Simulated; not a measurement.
# LiC: infrared lines

LiC (space group Immm, No. 71), with a = 3.505 Å, b = 4.741 Å and c = 5.196 Å. Zone-centre modes computed with LDA by linear response (a plane-wave cutoff of 1116 eV and 8 × 8 × 8 k-points). Each line is drawn with a width of 8 cm⁻¹, chosen for the plot; the lines are those of transverse modes, and the longitudinal ones of polar modes lie higher.

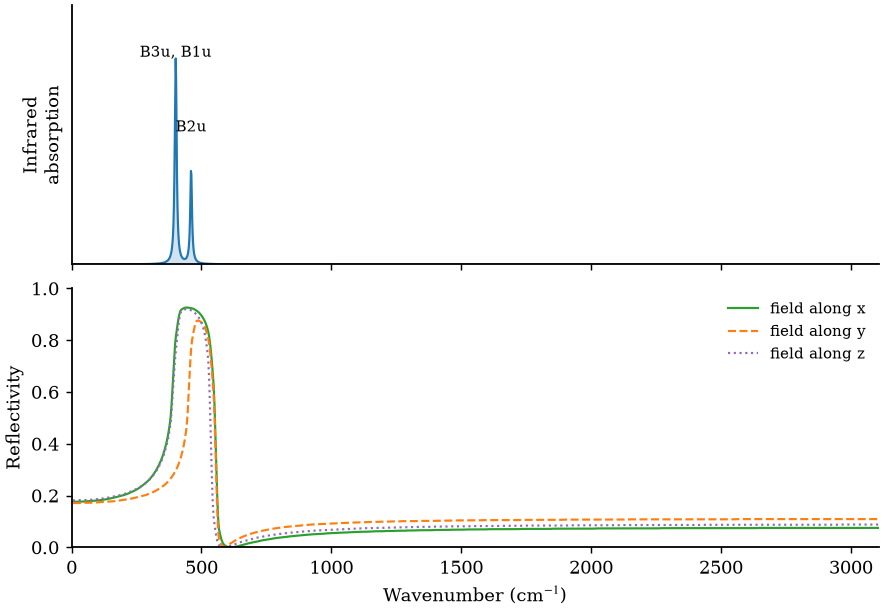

**At which wavenumber is the strongest infrared line?** 399.6 cm⁻¹.

**How many lines does the infrared spectrum show, counting those above 3 % of the strongest?** Three, although there are 9 optical modes at the zone centre.

| frequency (cm⁻¹) | modes | symmetry | infrared (strongest = 100) |
| --- | --- | --- | --- |
| 299.6 | 1 | B3g | 0 |
| 330.2 | 1 | B2g | 0 |
| 362.7 | 1 | B1g | 0 |
| 399.6 | 1 | B3u | 100 |
| 401.8 | 1 | B1u | 97 |
| 436.6 | 1 | B3g | 0 |
| 460.0 | 1 | B2u | 85 |
| 494.0 | 1 | Ag | 0 |
| 1910.3 | 1 | Ag | 0 |

With the field along x more than 80 % of the light is reflected from about 400 to 530 cm⁻¹: the reststrahlen band. The reflectivity treats each mode as an oscillator whose damping is assumed to be 2 % of its frequency.

Run time: 88 s on 4 threads of Arm Neoverse V2, shared host (DFPT phonons, LDA, LiC, 4 atoms, k-mesh 8×8×8, cutoff 1115.7 eV).
